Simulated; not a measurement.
# Bilayer MgTi3S6: surface electronic structure, part 3 of 4

How far below the vacuum do the levels of bilayer MgTi3S6 lie, and where along the normal do they sit?

DFT, PBE, plane-wave PAW, default files, scalar-relativistic (the session's first sound run).

So far, work function, upper face (eV): step 3 (relaxation) 5.37.

### Step 4. Bands by layer (continued)

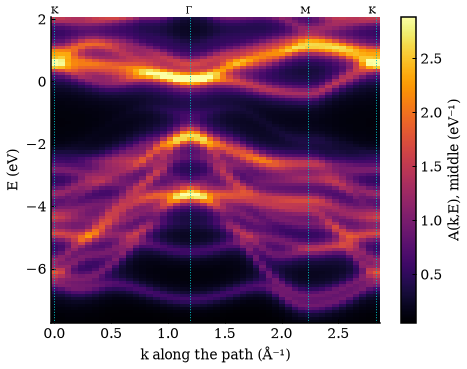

A(k,E), middle over k along the path and E. Zero: Fermi level.

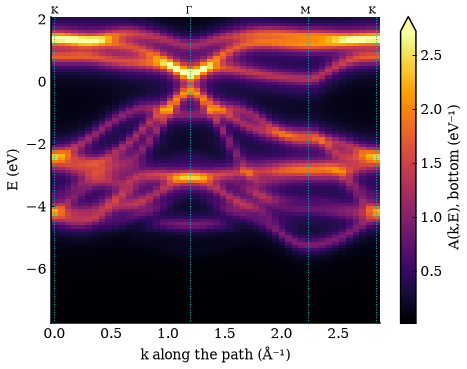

A(k,E), bottom over k along the path and E. Zero: Fermi level.

Peaks of A(k,E) at the labelled points: for each region the eleven nearest the zero at most, each over 6 % of that point's highest, and the highest may be left out; weight and spread sum the levels within three half widths or 0.3 eV, so near peaks share levels. Peaks of the spectral function, the first 40 of 95 rows:

| point | weight on | E (eV) | A (1/eV) | weight near the peak | rms spread of levels (eV) |
| --- | --- | --- | --- | --- | --- |
| K | total | -6.12 | 4.102 | 4 | 0.27 |
| K | total | -5.74 | 2.728 | 3 | 0.194 |
| K | total | -4.84 | 4.305 | 4 | 0.25 |
| K | total | -4.24 | 7.244 | 5 | 0.101 |
| K | total | -3.58 | 4.167 | 3 | 0.263 |
| K | total | -2.76 | 5.01 | 5 | 0.194 |
| K | total | -2.52 | 5.027 | 5 | 0.194 |
| K | total | 0.62 | 7.937 | 7 | 0.172 |
| K | total | 1.36 | 4.654 | 5 | 0.244 |
| K | total | 2.02 | 3.894 | 2 | 0.016 |
| K | top | -6.12 | 0.359 | 0.291 | 0.249 |
| K | top | -5.74 | 0.27 | 0.245 | 0.191 |
| K | top | -4.84 | 0.999 | 0.577 | 0.153 |
| K | top | -4.2 | 1.474 | 1.098 | 0.27 |
| K | top | -3.54 | 1.652 | 0.936 | 0.057 |
| K | top | -2.8 | 1.66 | 0.948 | 0.013 |
| K | top | 0.6 | 2.906 | 2.587 | 0.182 |
| K | top | 2.04 | 1.577 | 0.851 | 0.011 |
| K | middle | -6.12 | 1.783 | 1.802 | 0.274 |
| K | middle | -5.74 | 1.208 | 1.353 | 0.197 |
| K | middle | -4.88 | 1.681 | 1.523 | 0.256 |
| K | middle | -4.34 | 1.59 | 1.838 | 0.302 |
| K | middle | -3.6 | 1.226 | 0.856 | 0.24 |
| K | middle | -2.82 | 1.031 | 0.705 | 0.173 |
| K | middle | 0.58 | 3.233 | 2.838 | 0.182 |
| K | middle | 2 | 1.519 | 0.871 | 0.011 |
| K | bottom | -4.16 | 2.257 | 1.79 | 0.189 |
| K | bottom | -2.4 | 2.393 | 1.925 | 0.148 |
| K | bottom | 0.8 | 1.742 | 2.67 | 0.284 |
| K | bottom | 1.38 | 2.92 | 1.771 | 0.047 |
| Γ | total | -6.98 | 1.695 | 1 | 0 |
| Γ | total | -5.44 | 1.861 | 1 | 0 |
| Γ | total | -4.58 | 2.125 | 1 | 0 |
| Γ | total | -3.6 | 7.284 | 7 | 0.242 |
| Γ | total | -3.12 | 5.024 | 7 | 0.242 |
| Γ | total | -2.44 | 2.775 | 1 | 0 |
| Γ | total | -1.72 | 6.173 | 4 | 0.078 |
| Γ | total | -1.1 | 2.848 | 3 | 0.265 |
| Γ | total | 0.1 | 9.68 | 10 | 0.277 |
| Γ | total | 1.14 | 2.468 | 2 | 0.29 |

The DOS has structure finer than the step of the table below, so its rows give means over 2 eV, whole bins alone (the curve runs from -17.2 to 1.82 eV). Peaks (eV: height): total -3.9: 10.8, -2.7: 13.3, 0.6: 11.7, 1.2: 14.6; S 3p -6.7: 3.71, -5.0: 6.10, -4.0: 8.21, -2.7: 9.82; Ti 3d -3.0: 3.28, 0.6: 9.47, 1.2: 12.6; S 3s -13.9: 4.66, -12.5: 6.52, -12.1: 7.09; Ti 4s -14.6: 0.314, -12.9: 0.570, -6.7: 0.206, -5.5: 0.348.

* holds the states left over by the projection beside any projected weight of its own, shared among the starred shells. Table of DOS by E, zero at the Fermi level; means over each step; 7 of 8 lines; values in states/eV/cell:

| E (eV) | total | S 3p | Ti 3d | S 3s | Ti 4s | Ti 4p* | Mg 3s |
| --- | --- | --- | --- | --- | --- | --- | --- |
| -16 | 0.126 | 0.00126 | 5.5e-4 | 0.0756 | 0.0212 | 3.5e-4 | 0.0271 |
| -14 | 2.39 | 0.0290 | 0.0717 | 1.95 | 0.254 | 0.00787 | 0.0760 |
| -12 | 3.48 | 0.0518 | 0.228 | 2.99 | 0.182 | 0.0190 | 0.00258 |
| -10 | 0 | 0 | 0 | 0 | 0 | 0 | 0 |
| -8 | 0.153 | 0.112 | 0.00990 | 0.00338 | 0.00701 | 0.00111 | 0.0187 |
| -6 | 3.38 | 2.64 | 0.302 | 0.0905 | 0.177 | 0.0446 | 0.121 |
| -4 | 8.15 | 6.13 | 1.58 | 0.110 | 0.164 | 0.115 | 0.0172 |
| -2 | 6.02 | 4.58 | 1.18 | 0.105 | 0.0462 | 0.0869 | 0.00592 |
| 0 | 5.97 | 0.980 | 4.64 | 0.0585 | 0.0343 | 0.156 | 0.0453 |

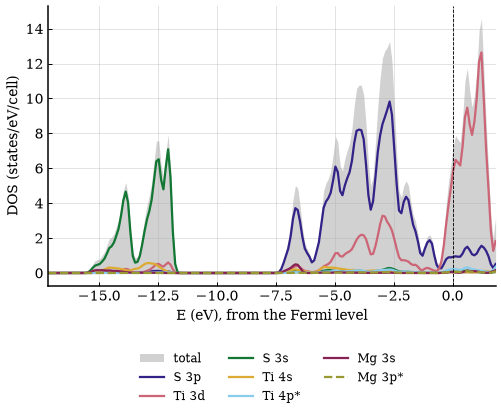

DOS, plotted against E.

This run's widths, added to any smearing of the DOS itself: Gaussian 0.6 eV, Lorentzian 0.05 eV plus 0.08 an eV of depth. Intensity against binding energy, zero at the Fermi level; values in % of the maximum within 13 eV:

| binding energy (eV) | 21.2 eV | 40.8 eV | 1486.7 eV | 5950 eV | 9251.7 eV |
| --- | --- | --- | --- | --- | --- |
| 0.0 | 28.8 | 84.0 | 8.65 | 2.55 | 2.12 |
| 2.5 | 86.9 | 65.1 | 48.8 | 15.0 | 11.6 |
| 5.0 | 59.1 | 38.3 | 36.4 | 12.7 | 10.4 |
| 7.5 | 8.06 | 5.05 | 7.38 | 4.05 | 3.72 |
| 10.0 | 0.814 | 2.50 | 7.69 | 7.55 | 7.55 |
| 12.5 | - | 31.9 | 99.4 | 99.8 | 99.8 |
| 15.0 | - | 8.80 | 33.9 | 32.1 | 31.7 |

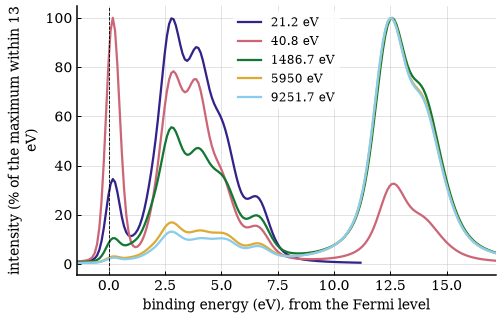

Intensity, plotted against binding energy.

Maxima picked by a test of local sharpness, so broad peaks and shoulders can be missing; peaks within 0.45 eV of a curve's cut are left out. Valence peaks, by row:

| photon energy (eV) | binding energy (eV) | height (% of the maximum within 13 eV) | main shell | its share (%) |
| --- | --- | --- | --- | --- |
| 21.2 | 6.5 | 27.6 | S 3p | 88.46 |
| 21.2 | 3.9 | 88.19 | S 3p | 79.64 |
| 21.2 | 2.8 | 100 | S 3p | 80.16 |
| 21.2 | 0.2 | 34.6 | Ti 3d | 76.69 |
| 40.8 | 12.65 | 32.67 | S 3s | 77.31 |
| 40.8 | 6.5 | 15.56 | Ti 3d | 65.87 |
| 40.8 | 3.85 | 75.26 | Ti 3d | 82.51 |
| 40.8 | 2.85 | 78.35 | Ti 3d | 77.44 |
| 40.8 | 0.15 | 100 | Ti 3d | 97.88 |
| 1487 | 12.55 | 100 | S 3s | 97.35 |
| 1487 | 6.55 | 19.8 | S 3p | 66.78 |
| 1487 | 3.95 | 47.17 | S 3p | 83.08 |
| 1487 | 2.8 | 55.63 | S 3p | 79.69 |
| 1487 | 0.2 | 10.58 | S 3p | 40.97 |
| 5950 | 12.55 | 100 | S 3s | 97.54 |
| 5950 | 6.6 | 8.426 | S 3s | 45 |
| 5950 | 4.05 | 13.65 | S 3p | 57.52 |
| 5950 | 2.8 | 16.93 | S 3p | 53.25 |
| 9252 | 12.5 | 100 | S 3s | 97.49 |
| 9252 | 6.6 | 7.313 | S 3s | 51.19 |
| 9252 | 2.8 | 13.15 | S 3s | 48.42 |

The planar mean, electrostatic potential oscillates, so the rows of the table below give means over windows of 1.57 Å about each position, cut where the curve ends. Its maxima inside the range that stand out by 2 % of the span (Å: eV): 12.6: 4.39, 16.1: -4.86, 17.7: -4.00, 19.1: -3.94, 20.7: -4.85. Its minima: 9.8: -8.89, 15.3: -9.30, 16.8: -7.47, 18.4: -10.5, 20.0: -7.45, 21.5: -9.29.

From the Fermi level. Planar mean, electrostatic potential against z; means over each step:

| z (Å) | planar mean, electrostatic potential (eV) |
| --- | --- |
| 0.79 | 5.63 |
| 2.35 | 5.75 |
| 3.92 | 5.75 |
| 5.49 | 5.74 |
| 7.06 | 4.47 |
| 8.63 | -5.50 |
| 10.20 | -7.52 |
| 11.77 | -1.12 |
| 13.34 | -1.11 |
| 14.91 | -8.15 |
| 16.48 | -6.50 |
| 18.05 | -7.14 |
| 19.62 | -6.17 |
| 21.19 | -7.41 |
| 22.76 | -5.52 |
| 24.33 | 4.49 |
| 25.90 | 5.37 |
| 27.47 | 5.37 |
| 29.04 | 5.38 |
| 30.61 | 5.47 |

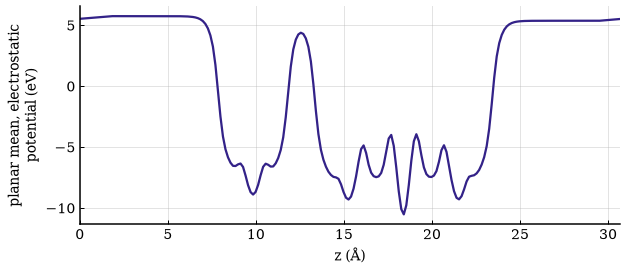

Planar mean, electrostatic potential, plotted against z.

The intensity has structure finer than the step of the table below, so its rows give means over 1 eV, whole bins alone (the curve runs from -17.2 to 1.43 eV). Peaks (eV: height): S K-beta -3.0: 100.0; S K-beta, E along x -3.8: 102; S K-beta, E along y -3.8: 102; S K-beta, E along z -2.9: 104; S L2,3 -12.5: 99.9.

Shapes are the site's partial DOS without matrix elements, which overweights lines from ligand s bands. The intensity by emission energy less the core level's binding energy, zero at the Fermi level; means over each step; values in % of the unpolarised maximum:

| emission energy less the core level's binding energy (eV) | S K-beta | S K-beta, E along x | S K-beta, E along y | S K-beta, E along z | S L2,3 | Ti L-alpha | Mg L2,3 |
| --- | --- | --- | --- | --- | --- | --- | --- |
| -16 | 0.602 | 0.589 | 0.589 | 0.626 | 11.2 | 0.941 | 16.2 |
| -15 | 0.842 | 0.821 | 0.821 | 0.882 | 31.3 | 2.14 | 39.1 |
| -14 | 1.16 | 1.11 | 1.11 | 1.27 | 61.9 | 4.58 | 33.3 |
| -13 | 1.55 | 1.40 | 1.40 | 1.86 | 87.5 | 8.08 | 13.9 |
| -12 | 1.74 | 1.57 | 1.57 | 2.07 | 80.0 | 8.72 | 5.44 |
| -11 | 1.83 | 1.76 | 1.76 | 1.97 | 25.9 | 3.59 | 2.95 |
| -10 | 2.42 | 2.40 | 2.40 | 2.47 | 8.48 | 1.79 | 2.66 |
| -9 | 3.94 | 3.93 | 3.93 | 3.94 | 4.32 | 1.74 | 4.06 |
| -8 | 8.75 | 8.78 | 8.78 | 8.67 | 2.91 | 2.98 | 16.2 |
| -7 | 23.0 | 22.9 | 22.9 | 23.3 | 3.31 | 8.33 | 78.8 |
| -6 | 39.8 | 38.6 | 38.6 | 42.2 | 3.61 | 15.9 | 49.9 |
| -5 | 68.4 | 68.3 | 68.3 | 68.7 | 4.43 | 40.7 | 18.5 |
| -4 | 91.6 | 98.4 | 98.4 | 78.1 | 4.50 | 74.1 | 10.5 |
| -3 | 97.7 | 97.3 | 97.4 | 98.4 | 5.64 | 94.5 | 8.33 |
| -2 | 68.6 | 66.4 | 66.4 | 72.8 | 3.68 | 52.7 | 3.82 |
| -1 | 31.4 | 27.9 | 27.8 | 38.3 | 1.33 | 33.0 | 3.12 |
| 0 | 12.6 | 10.5 | 10.5 | 16.3 | 1.05 | 55.1 | 8.89 |

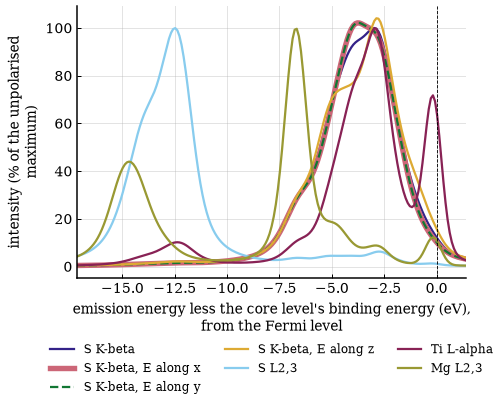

Intensity, plotted against emission energy less the core level's binding energy.

Sums over each group's atoms; left-over states aren't shared out by site. Site centres, by row:

| group | element | shell | occupied states | centre of occupied part (eV) | centre up to the window's top (eV) |
| --- | --- | --- | --- | --- | --- |
| layer 1 | S | 3s | 1.773 | -12.08 | -11.97 |
| layer 1 | S | 3p | 4.459 | -3.32 | -3.075 |
| layer 2 | Ti | 4s | 0.5697 | -9.465 | -8.855 |
| layer 2 | Ti | 3d | 2.838 | -3.446 | -0.8816 |
| layer 3 | S | 3s | 1.772 | -13.62 | -13.38 |
| layer 3 | S | 3p | 5.021 | -4.847 | -4.582 |
| inner group | Ti | 4s | 0.5714 | -9.501 | -8.807 |
| inner group | Ti | 3d | 2.842 | -3.452 | -0.8815 |
| inner group | S | 3s | 1.773 | -12.12 | -11.93 |
| inner group | S | 3p | 4.438 | -3.439 | -3.196 |
| other layers | Mg | 3s | 0.5547 | -9.233 | -7.315 |
| other layers | S | 3s | 5.358 | -12.35 | -12.2 |
| other layers | S | 3p | 14 | -3.634 | -3.274 |
| other layers | Ti | 4s | 0.583 | -8.989 | -8.158 |
| other layers | Ti | 3d | 2.669 | -3.77 | -0.6799 |

Shapes are the site's partial DOS without matrix elements, which overweights lines from ligand s bands. Emission peaks, by row:

| line | energy (eV) | height (%) |
| --- | --- | --- |
| S K-beta | -3 | 100 |
| S K-beta, E along x | -3.75 | 102.2 |
| S K-beta, E along y | -3.75 | 102.2 |
| S K-beta, E along z | -2.85 | 104.2 |
| S L2,3 | -12.5 | 100 |
| S L2,3 | -2.75 | 6.274 |
| Ti L-alpha | -12.4 | 10.18 |
| Ti L-alpha | -2.95 | 100 |
| Ti L-alpha | -0.2 | 71.9 |
| Mg L2,3 | -14.7 | 43.98 |
| Mg L2,3 | -6.7 | 100 |
| Mg L2,3 | -2.9 | 8.83 |
| Mg L2,3 | -0.15 | 12.27 |

The spectra weight each projected shell by its atomic cross section (Dirac–Hartree–Slater) and angular factor, for linear light with the analyser at 10° from the polarisation. Broadening, on top of any smearing of the DOS itself: a Gaussian of 0.6 eV and a Lorentzian of 0.05 eV plus 0.08 times the binding energy (full widths), Fermi edge at 77 K. Each atom is damped by exp[−depth/(λ cos θ)], θ = 45° from the normal, λ from the universal curve. Curves are cut 10 eV under the photon energy, above any shell that the free atom's threshold puts out of reach, or at the lower edge of the window: 11.2 eV at 21.2 eV, 17.2 eV at 40.8 eV, 17.2 eV at 1486.7 eV, 17.2 eV at 5950 eV and 17.2 eV at 9251.7 eV. A star in tables and legends marks shells that hold the states left over by the projection (1.2 % of the filled ones), a stand-in for orbitals that the files don't project on. Dipole terms alone, which is rough above 3 keV; no background, satellites or final-state effects.

Share of each shell in the spectrum's area (%), by photon energy:

| shell | 21.2 eV | 40.8 eV | 1486.7 eV | 5950 eV | 9251.7 eV |
| --- | --- | --- | --- | --- | --- |
| S 3s | 0.0 | 18.6 | 63.1 | 86.1 | 89.1 |
| S 3p | 78.2 | 11.9 | 30.9 | 8.7 | 5.4 |
| Ti 4s | 0.2 | 0.8 | 2.3 | 4.2 | 4.7 |
| Ti 3d | 21.4 | 68.3 | 2.7 | 0.3 | 0.1 |

Cross sections used, in Mb an electron:

| shell | 21.2 eV | 40.8 eV | 1486.7 eV | 5950 eV | 9251.7 eV |
| --- | --- | --- | --- | --- | --- |
| S 3s | - | 0.21 | 9.8e-4 | 3.4e-5 | 1.0e-5 |
| S 3p | 1.1 | 0.14 | 2.5e-4 | 2.5e-6 | 5.0e-7 |
| Ti 4s | 0.081 | 0.061 | 2.3e-4 | 1.0e-5 | 3.3e-6 |
| Ti 3d | 2.5 | 2.0 | 9.2e-5 | 3.0e-7 | 4.2e-8 |

Regions along c: top from 20.7 to 26.8 Å, middle from 13.5 to 17.7 Å, bottom from 4.5 to 10.6 Å.

States with weight above 0.08 nearest the zero at K of the zone, within the window kept, -7.2 to 2.1 eV (levels that the program groups as degenerate share a row):

| E (eV) | weight, total | weight, top | weight, middle | weight, bottom |
| --- | --- | --- | --- | --- |
| 0.52 | 1.00 | 0.41 | 0.46 | 0.00 |
| 0.53 | 1.00 | 0.39 | 0.46 | 0.00 |
| 0.62 | 1.00 | 0.20 | 0.76 | 0.01 |
| 0.63 | 1.00 | 0.69 | 0.22 | 0.00 |
| 0.78 | 1.00 | 0.00 | 0.01 | 0.88 |
| 0.95 | 1.00 | 0.48 | 0.43 | 0.01 |
| 0.96 | 1.00 | 0.41 | 0.50 | 0.01 |
| 1.35 | 1.00 | 0.00 | 0.02 | 0.86 |
| 1.40 | 1.00 | 0.00 | 0.02 | 0.90 |
| 2.01 | 1.00 | 0.11 | 0.76 | 0.03 |

States with weight above 0.08 nearest the zero at Γ of the zone, within the window kept, -7.2 to 2.1 eV (levels that the program groups as degenerate share a row):

| E (eV) | weight, total | weight, top | weight, middle | weight, bottom |
| --- | --- | --- | --- | --- |
| -0.32 | 1.00 | 0.00 | 0.00 | 0.54 |
| -0.32 | 1.00 | 0.00 | 0.00 | 0.54 |
| 0.07 | 1.00 | 0.03 | 0.96 | 0.00 |
| 0.07 | 1.00 | 0.04 | 0.95 | 0.00 |
| 0.07 | 1.00 | 0.88 | 0.03 | 0.00 |
| 0.07 | 1.00 | 0.87 | 0.04 | 0.00 |
| 0.25 | 1.00 | 0.00 | 0.00 | 0.90 |
| 0.25 | 1.00 | 0.00 | 0.00 | 0.90 |
| 0.47 | 1.00 | 0.74 | 0.01 | 0.00 |
| 0.59 | 1.00 | 0.01 | 0.72 | 0.14 |

States with weight above 0.08 nearest the zero at M of the zone, within the window kept, -7.2 to 2.1 eV (levels that the program groups as degenerate share a row):

| E (eV) | weight, total | weight, top | weight, middle | weight, bottom |
| --- | --- | --- | --- | --- |
| -0.45 | 1.00 | 0.57 | 0.24 | 0.02 |
| -0.36 | 1.00 | 0.26 | 0.55 | 0.06 |
| 0.08 | 1.00 | 0.00 | 0.04 | 0.74 |
| 1.07 | 1.00 | 0.00 | 0.99 | 0.00 |
| 1.07 | 1.00 | 0.98 | 0.00 | 0.00 |
| 1.17 | 1.00 | 0.00 | 0.00 | 0.97 |
| 1.22 | 1.00 | 0.41 | 0.44 | 0.00 |
| 1.31 | 1.00 | 0.45 | 0.51 | 0.00 |
| 1.48 | 1.00 | 0.00 | 0.00 | 0.93 |
| 1.68 | 1.00 | 0.32 | 0.41 | 0.00 |

The largest force component on a free atom is 0.118 eV/Å. The relaxation held a dispersion term that this run leaves out, so the two needn't agree; the term doesn't enter the levels. At the Fermi level the DOS is 7.01 states/eV a cell, and on the broadened curves Ti 3d holds 80 % of the total there.

Measured cost: 74 s on 4 threads of Arm Neoverse V1, shared host (SCF, states at listed k-points, fields at the nuclei and DOS, PBE, MgTi3S6, 10 atoms, k-mesh 12×12×1, cutoff 420 eV).

(Continued in part 4 of 4.)

[Hosts, paths, dates, database ids (printed as entryN), source tags and the programs' standing remarks are cut or masked in the printed files.]

[Maps of the electrostatic potential energy from the program leave out the sawtooth potential of an applied field or a dipole correction, so their vacuum need not be flat; work functions include it.]
